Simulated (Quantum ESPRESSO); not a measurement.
# Bands by layer and vacuum level of bilayer T-SnSe2, part 7 of 8

Aim: the bands that angle-resolved photoemission would see on bilayer T-SnSe2, and the vacuum level.

Quantum ESPRESSO 7.5; DFT, PBEsol, plane waves, ultrasoft GBRV pseudopotentials, scalar-relativistic (the session's first sound run).

So far. Step 2 (The crystal that the slab is cut from: self-consistent …): At this level the gap is 0.64 eV on the k-mesh of the self-consistent run, which can miss the band edges.

**9. With spin–orbit coupling: self-consistent run**

This step: DFT, PBEsol, plane waves, norm-conserving PseudoDojo pseudopotentials, with spin-orbit coupling (Quantum ESPRESSO 7.5).

Spin–orbit coupling splits and shifts levels of heavy atoms, so the bands are solved again with spinors.

File scf.in:

```
&control
  calculation = 'scf'
  prefix = 'pes'
  outdir = './tmp'
  pseudo_dir = './pp'
  tprnfor = .true.
/
&system
  ibrav = 0
  nat = 6
  ntyp = 2
  ecutwfc = 86.0
  ecutrho = 344.0
  occupations = 'smearing'
  nbnd = 112
  smearing = 'fd'
  degauss = 0.00147
  noncolin = .true.
  lspinorb = .true.
/
&electrons
  conv_thr = 3.6e-08
  mixing_beta = 0.3
  electron_maxstep = 120
  mixing_mode = 'local-TF'
/
ATOMIC_SPECIES
Se 78.9710 Se.upf
Sn 118.7100 Sn.upf
CELL_PARAMETERS angstrom
 3.810999840 0.000000000 0.000000000
 -1.905499920 3.300421140 0.000000000
 0.000000000 0.000000000 24.191727770
ATOMIC_POSITIONS crystal
Se 0.333333330 0.666666670 0.682631660
Sn 0.000000000 0.000000000 0.617464290
Se 0.666666670 0.333333330 0.552018130
Se 0.333333330 0.666666670 0.447981870
Sn 0.000000000 0.000000000 0.382535710
Se 0.666666670 0.333333330 0.317368340
K_POINTS automatic
12 12 1 0 0 0
```

Run with:

```bash
$ OMP_NUM_THREADS=1 mpirun -n 4 pw.x -nk 4 -in scf.in > scf.out
```

Log:

```text
[banner, memory and clock lines left out]
Program PWSCF v.7.5 starts

          URL

     Message from routine setup:
     using ibrav=0 with symmetry is DISCOURAGED, use correct ibrav instead

     G-vector sticks info

     bravais-lattice index     =            0
     lattice parameter (alat)  =       7.2017  a.u.
     unit-cell volume          =    2053.3916 (a.u.)^3
     number of atoms/cell      =            6
     number of atomic types    =            2
     number of electrons       =        92.00
     number of Kohn-Sham states=          112
     kinetic-energy cutoff     =      86.0000  Ry
     charge density cutoff     =     344.0000  Ry
     scf convergence threshold =      3.6E-08
     mixing beta               =       0.3000
     number of iterations used =            8  local-TF  mixing
     Exchange-correlation= PBESOL
                           (   1   4  10   8   0   0   0)
     Non magnetic calculation with spin-orbit

     celldm(1)=   7.201746  celldm(2)=   0.000000  celldm(3)=   0.000000
     celldm(4)=   0.000000  celldm(5)=   0.000000  celldm(6)=   0.000000

     crystal axes: (cart. coord. in units of alat)
               a(1) = (   1.000000   0.000000   0.000000 )
               a(2) = (  -0.500000   0.866025   0.000000 )
               a(3) = (   0.000000   0.000000   6.347869 )

     reciprocal axes: (cart. coord. in units 2 pi/alat)
               b(1) = (  1.000000  0.577351 -0.000000 )
               b(2) = (  0.000000  1.154701  0.000000 )
               b(3) = (  0.000000 -0.000000  0.157533 )

     PseudoPot. # 1 for Se read from file:
     ./pp/Se.upf
     Pseudo is Norm-conserving + core correction, Zval = 16.0
     Generated using ONCVPSP code by D. R. Hamann
     Using radial grid of 1214 points, 10 beta functions with:
                l(1) =   0
                l(2) =   0
                l(3) =   1
                l(4) =   1
                l(5) =   1
                l(6) =   1
                l(7) =   2
                l(8) =   2
                l(9) =   2
               l(10) =   2

     PseudoPot. # 2 for Sn read from file:
     ./pp/Sn.upf
     Pseudo is Norm-conserving + core correction, Zval = 14.0
     Generated using ONCVPSP code by D. R. Hamann
     Using radial grid of 1648 points, 10 beta functions with:
                l(1) =   0
                l(2) =   0
                l(3) =   1
                l(4) =   1
                l(5) =   1
                l(6) =   1
                l(7) =   2
                l(8) =   2
                l(9) =   2
               l(10) =   2

     atomic species   valence    mass     pseudopotential
     Se               16.00    78.97100     Se( 1.00)
     Sn               14.00   118.71000     Sn( 1.00)

     12 Sym. Ops., with inversion, found

   Cartesian axes

     site n.     atom                  positions (alat units)
         1        Se     tau(   1) = (  -0.0000000   0.5773500   4.3332564  )
         2        Sn     tau(   2) = (   0.0000000   0.0000000   3.9195824  )
         3        Se     tau(   3) = (   0.5000000   0.2886750   3.5041388  )
         4        Se     tau(   4) = (  -0.0000000   0.5773500   2.8437302  )
         5        Sn     tau(   5) = (   0.0000000   0.0000000   2.4282866  )
         6        Se     tau(   6) = (   0.5000000   0.2886750   2.0146126  )

     number of k points=    19  Fermi-Dirac smearing, width (Ry)=  0.0015
                       cart. coord. in units 2pi/alat
        k(    1) = (   0.0000000   0.0000000   0.0000000), wk =   0.0069444
        k(    2) = (   0.0000000   0.0962251   0.0000000), wk =   0.0416667
        k(    3) = (   0.0000000   0.1924502   0.0000000), wk =   0.0416667
        k(    4) = (   0.0000000   0.2886753   0.0000000), wk =   0.0416667
        k(    5) = (   0.0000000   0.3849004   0.0000000), wk =   0.0416667
        k(    6) = (   0.0000000   0.4811254   0.0000000), wk =   0.0416667
        k(    7) = (   0.0000000  -0.5773505   0.0000000), wk =   0.0208333
        k(    8) = (   0.0833333   0.1443376   0.0000000), wk =   0.0416667
        k(    9) = (   0.0833333   0.2405627   0.0000000), wk =   0.0833333
        k(   10) = (   0.0833333   0.3367878   0.0000000), wk =   0.0833333
        k(   11) = (   0.0833333   0.4330129   0.0000000), wk =   0.0833333
        k(   12) = (   0.0833333   0.5292380   0.0000000), wk =   0.0833333
        k(   13) = (   0.1666667   0.2886753   0.0000000), wk =   0.0416667
        k(   14) = (   0.1666667   0.3849004   0.0000000), wk =   0.0833333
        k(   15) = (   0.1666667   0.4811254   0.0000000), wk =   0.0833333
        k(   16) = (   0.1666667   0.5773505   0.0000000), wk =   0.0416667
        k(   17) = (   0.2500000   0.4330129   0.0000000), wk =   0.0416667
        k(   18) = (   0.2500000   0.5292380   0.0000000), wk =   0.0833333
        k(   19) = (   0.3333333   0.5773505   0.0000000), wk =   0.0138889

     Dense  grid:   221381 G-vectors     FFT dimensions: (  45,  45, 270)

     Initial potential from superposition of free atoms

     starting charge      91.9969, renormalised to      92.0000

     negative rho (up, down):  2.229E-05 0.000E+00
     Starting wfcs are  108 randomized atomic wfcs +    4 random wfcs

     per-process dynamical memory:   890.3 Mb

     Self-consistent Calculation

     iteration #  1     ecut=    86.00 Ry     beta= 0.30
     Davidson diagonalization with overlap
     ethr =  1.00E-02,  avg # of iterations =  5.3

     Threshold (ethr) on eigenvalues was too large:
     Diagonalizing with lowered threshold

     Davidson diagonalization with overlap
     ethr =  1.42E-04,  avg # of iterations =  6.0

     total energy              =   -1283.23181722 Ry
     estimated scf accuracy    <       0.12698481 Ry

     iteration #  2     ecut=    86.00 Ry     beta= 0.30
     Davidson diagonalization with overlap
     ethr =  1.38E-04,  avg # of iterations =  1.0

     negative rho (up, down):  3.615E-06 0.000E+00

     total energy              =   -1283.19928262 Ry
     estimated scf accuracy    <       0.07618795 Ry

     iteration #  3     ecut=    86.00 Ry     beta= 0.30
     Davidson diagonalization with overlap
     ethr =  8.28E-05,  avg # of iterations =  3.0

     total energy              =   -1283.21022349 Ry
     estimated scf accuracy    <       0.00129851 Ry

     iteration #  4     ecut=    86.00 Ry     beta= 0.30
     Davidson diagonalization with overlap
     ethr =  1.41E-06,  avg # of iterations =  7.7

     total energy              =   -1283.21026124 Ry
     estimated scf accuracy    <       0.00047221 Ry

     iteration #  5     ecut=    86.00 Ry     beta= 0.30
     Davidson diagonalization with overlap
     ethr =  5.13E-07,  avg # of iterations =  3.4

     total energy              =   -1283.21028966 Ry
     estimated scf accuracy    <       0.00011548 Ry

     iteration #  6     ecut=    86.00 Ry     beta= 0.30
     Davidson diagonalization with overlap
     ethr =  1.26E-07,  avg # of iterations =  2.0

     total energy              =   -1283.21027988 Ry
     estimated scf accuracy    <       0.00008048 Ry

     iteration #  7     ecut=    86.00 Ry     beta= 0.30
     Davidson diagonalization with overlap
     ethr =  8.75E-08,  avg # of iterations =  2.4

     total energy              =   -1283.21028483 Ry
     estimated scf accuracy    <       0.00002770 Ry

     iteration #  8     ecut=    86.00 Ry     beta= 0.30
     Davidson diagonalization with overlap
     ethr =  3.01E-08,  avg # of iterations =  2.6

     total energy              =   -1283.21029323 Ry
     estimated scf accuracy    <       0.00001383 Ry

     iteration #  9     ecut=    86.00 Ry     beta= 0.30
     Davidson diagonalization with overlap
     ethr =  1.50E-08,  avg # of iterations =  3.0

     total energy              =   -1283.21029722 Ry
     estimated scf accuracy    <       0.00000168 Ry

     iteration # 10     ecut=    86.00 Ry     beta= 0.30
     Davidson diagonalization with overlap
     ethr =  1.83E-09,  avg # of iterations =  1.6

     total energy              =   -1283.21030121 Ry
     estimated scf accuracy    <       0.00000063 Ry

     iteration # 11     ecut=    86.00 Ry     beta= 0.30
     Davidson diagonalization with overlap
     ethr =  6.80E-10,  avg # of iterations =  4.5

     total energy              =   -1283.21030144 Ry
     estimated scf accuracy    <       0.00000009 Ry

     iteration # 12     ecut=    86.00 Ry     beta= 0.30
     Davidson diagonalization with overlap
     ethr =  1.01E-10,  avg # of iterations =  2.0

     End of self-consistent calculation

          k = 0.0000 0.0000 0.0000 ( 27747 PWs)   bands (ev):

   -46.0899 -46.0899 -46.0897 -46.0897 -46.0636 -46.0636 -46.0629 -46.0629
   -46.0105 -46.0105 -46.0105 -46.0105 -45.9698 -45.9698 -45.9698 -45.9698
   -45.2012 -45.2012 -45.2012 -45.2012 -45.1789 -45.1789 -45.1778 -45.1778
   -45.1673 -45.1673 -45.1669 -45.1669 -45.1246 -45.1246 -45.1246 -45.1246
   -45.0898 -45.0898 -45.0898 -45.0898 -45.0724 -45.0724 -45.0724 -45.0724
   -20.3596 -20.3596 -20.3596 -20.3596 -20.3375 -20.3375 -20.3374 -20.3374
   -19.3353 -19.3353 -19.3352 -19.3352 -19.3040 -19.3040 -19.3039 -19.3039
   -19.2954 -19.2954 -19.2953 -19.2953 -12.5739 -12.5739 -12.2915 -12.2915
   -11.2372 -11.2372 -10.8070 -10.8070  -4.8510  -4.8510  -4.0234  -4.0234
    -0.5507  -0.5507   0.4879   0.4879   0.4936   0.4936   0.7828   0.7828
     0.9180   0.9180   0.9731   0.9731   0.9876   0.9876   1.1069   1.1069
     1.2087   1.2087   1.3918   1.3918   2.6321   2.6321   3.6286   3.6286
     4.2450   4.2450   4.4604   4.4604   5.4986   5.4986   5.8026   5.8026
     5.8980   5.8980   6.2283   6.2283   6.8956   6.8956   7.0624   7.0624

          k = 0.0000 0.0962 0.0000 ( 27739 PWs)   bands (ev):

   -46.0899 -46.0899 -46.0897 -46.0897 -46.0636 -46.0636 -46.0629 -46.0629
   -46.0104 -46.0104 -46.0104 -46.0104 -45.9698 -45.9698 -45.9697 -45.9697
[...]
k = 0.0000 0.1925 0.0000 ( 27719 PWs)   bands (ev):

[...]
k = 0.0000 0.2887 0.0000 ( 27694 PWs)   bands (ev):

[...]
k = 0.0000 0.3849 0.0000 ( 27622 PWs)   bands (ev):

[...]
k = 0.0000 0.4811 0.0000 ( 27632 PWs)   bands (ev):

[...]
k = 0.0000-0.5774 0.0000 ( 27648 PWs)   bands (ev):

[...]
k = 0.0833 0.1443 0.0000 ( 27731 PWs)   bands (ev):

[...]
k = 0.0833 0.2406 0.0000 ( 27695 PWs)   bands (ev):

[...]
k = 0.0833 0.3368 0.0000 ( 27656 PWs)   bands (ev):

[...]
k = 0.0833 0.4330 0.0000 ( 27606 PWs)   bands (ev):

[...]
k = 0.0833 0.5292 0.0000 ( 27649 PWs)   bands (ev):

[...]
k = 0.1667 0.2887 0.0000 ( 27647 PWs)   bands (ev):

[...]
k = 0.1667 0.3849 0.0000 ( 27637 PWs)   bands (ev):

[...]
k = 0.1667 0.4811 0.0000 ( 27653 PWs)   bands (ev):

[...]
k = 0.1667 0.5774 0.0000 ( 27632 PWs)   bands (ev):

[...]
k = 0.2500 0.4330 0.0000 ( 27639 PWs)   bands (ev):

[...]
k = 0.2500 0.5292 0.0000 ( 27645 PWs)   bands (ev):

[...]
k = 0.3333 0.5774 0.0000 ( 27648 PWs)   bands (ev):

[...]
-19.3309 -19.3309 -19.3306 -19.3306 -19.3245 -19.3245 -19.3244 -19.3244
   -19.2801 -19.2801 -19.2800 -19.2800 -10.5267 -10.5267 -10.5152 -10.5152
   -10.4097 -10.4097 -10.3974 -10.3974  -6.0020  -6.0020  -5.9028  -5.9028
    -2.8904  -2.8904  -2.8882  -2.8882  -2.3992  -2.3992  -2.2801  -2.2801
    -2.2706  -2.2706  -1.9175  -1.9175  -0.1942  -0.1942  -0.1457  -0.1457
     0.8963   0.8963   0.9801   0.9801   2.5423   2.5423   3.6049   3.6049
     6.0213   6.0213   6.2101   6.2101   7.2311   7.2311   7.3726   7.3726
     7.5754   7.5754   8.3262   8.3262   9.0339   9.0339   9.6517   9.6517

     the Fermi energy is     1.7727 ev

!    total energy              =   -1283.21030172 Ry
     estimated scf accuracy    <       0.00000002 Ry
     smearing contrib. (-TS)   =      -0.00000000 Ry
     internal energy E=F+TS    =   -1283.21030172 Ry

     The total energy is F=E-TS. E is the sum of the following terms:
     one-electron contribution =   -6047.52790193 Ry
     hartree contribution      =    3030.78135886 Ry
     xc contribution           =    -279.04572597 Ry
     ewald contribution        =    2012.58196732 Ry

     convergence has been achieved in  12 iterations

     Forces acting on atoms (cartesian axes, Ry/au):

     atom    1 type  1   force =     0.00000000    0.00000000    0.00410614
     atom    2 type  2   force =     0.00000000    0.00000000    0.00281573
     atom    3 type  1   force =     0.00000000   -0.00000000   -0.00037503
     atom    4 type  1   force =    -0.00000000   -0.00000000    0.00037503
     atom    5 type  2   force =     0.00000000   -0.00000000   -0.00281573
     atom    6 type  1   force =     0.00000000    0.00000000   -0.00410614

     Total force =     0.007061     Total SCF correction =     0.000619

     XML data file, charge density, pseudopotentials, collected wavefunctions

                                        0.00s GPU  (     340 calls)
```

Wall time 8.5 min (4 MPI ranks of Intel Xeon 6975P-C (Granite Rapids), shared host).

Numbers from this step:

```yaml
free_energy: -17458.9656 eV
fermi_energy: 1.773 eV
gap_on_the_k_mesh: 0.5985 eV
```

**10. With spin–orbit coupling: planar potential**

pp.x writes the bare plus Hartree potential and average.x takes its planar mean, whose flat part in the vacuum is the vacuum level.

File pp.in:

```
&inputpp
  prefix = 'pes'
  outdir = './tmp'
  filplot = 'v.dat'
  plot_num = 11
/
```

File average.in:

```
1
v.dat
1.0
400
3
3.779
```

Run with:

```bash
$ OMP_NUM_THREADS=1 pp.x -in pp.in > pp.out
$ OMP_NUM_THREADS=1 average.x < average.in > average.out
```

Log:

```text
[banner, memory and clock lines left out]
Program POST-PROC v.7.5 starts

          URL

     ./tmp/pes.save/

     IMPORTANT: XC functional enforced from input :
     Exchange-correlation= PBESOL
                           (   1   4  10   8   0   0   0)
     Any further DFT definition will be discarded
     Please, verify this is what you really want

     G-vector sticks info

     Calling punch_plot, plot_num =  11
     Writing data to file  v.dat
     Message from routine chdens:
     namelist plot not found or invalid, exiting
```

Wall time 2.7 s (1 MPI rank).

This step gave:

```yaml
ionisation_potential_upper_face: 5.833 eV
upper_vacuum_level_less_the_lowest_empty_level_kohn_sham_affinity: 5.267 eV
ionisation_potential_lower_face: 5.833 eV
```

The planar mean, electrostatic potential oscillates, so the rows of the table below give means over windows of 1.84 Å about each position, cut where the curve ends. Its maxima inside the range that stand out by 2 % of the span (Å: eV): 8.4: -4.03, 10.1: -3.99, 12.1: 3.91, 14.1: -3.99, 15.8: -4.03. Its minima: 7.7: -8.78, 9.3: -11.5, 10.8: -8.82, 13.4: -8.82, 14.9: -11.5, 16.5: -8.78.

From the valence-band maximum. The planar mean, electrostatic potential by z; means over each step:

```
z (Å)  planar mean, electrostatic potential (eV)
 0.92                                       5.83
 2.76                                       5.83
 4.60                                       5.82
 6.44                                       3.20
 8.28                                      -7.14
10.12                                      -7.44
11.96                                      0.672
13.80                                      -6.56
15.64                                      -7.72
17.48                                       1.28
19.32                                       5.81
21.16                                       5.83
23.00                                       5.83
```

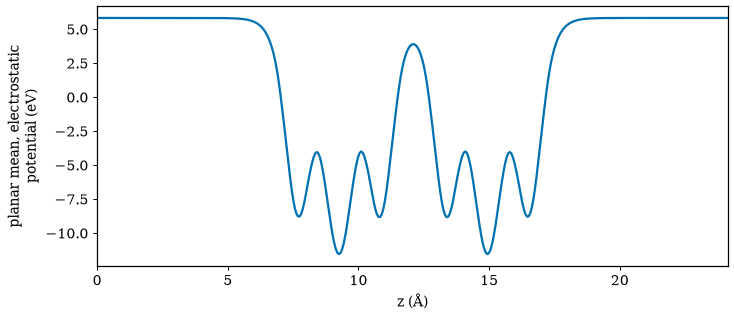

Planar mean, electrostatic potential, plotted against z.

[end of part 7 of 8]

[Logs are printed without paths, hosts, clocks, repeated set-up lines and the standing remarks that a program may print on its own settings, such as how far it seeks lower states.]

[Hosts, paths, dates, database ids (printed as entryN), source tags and the programs' standing remarks are cut or masked in the printed files.]

[Maps of the electrostatic potential energy from the unnamed code leave out the sawtooth potential of an applied field or a dipole correction, so their vacuum need not be flat; work functions include it.]
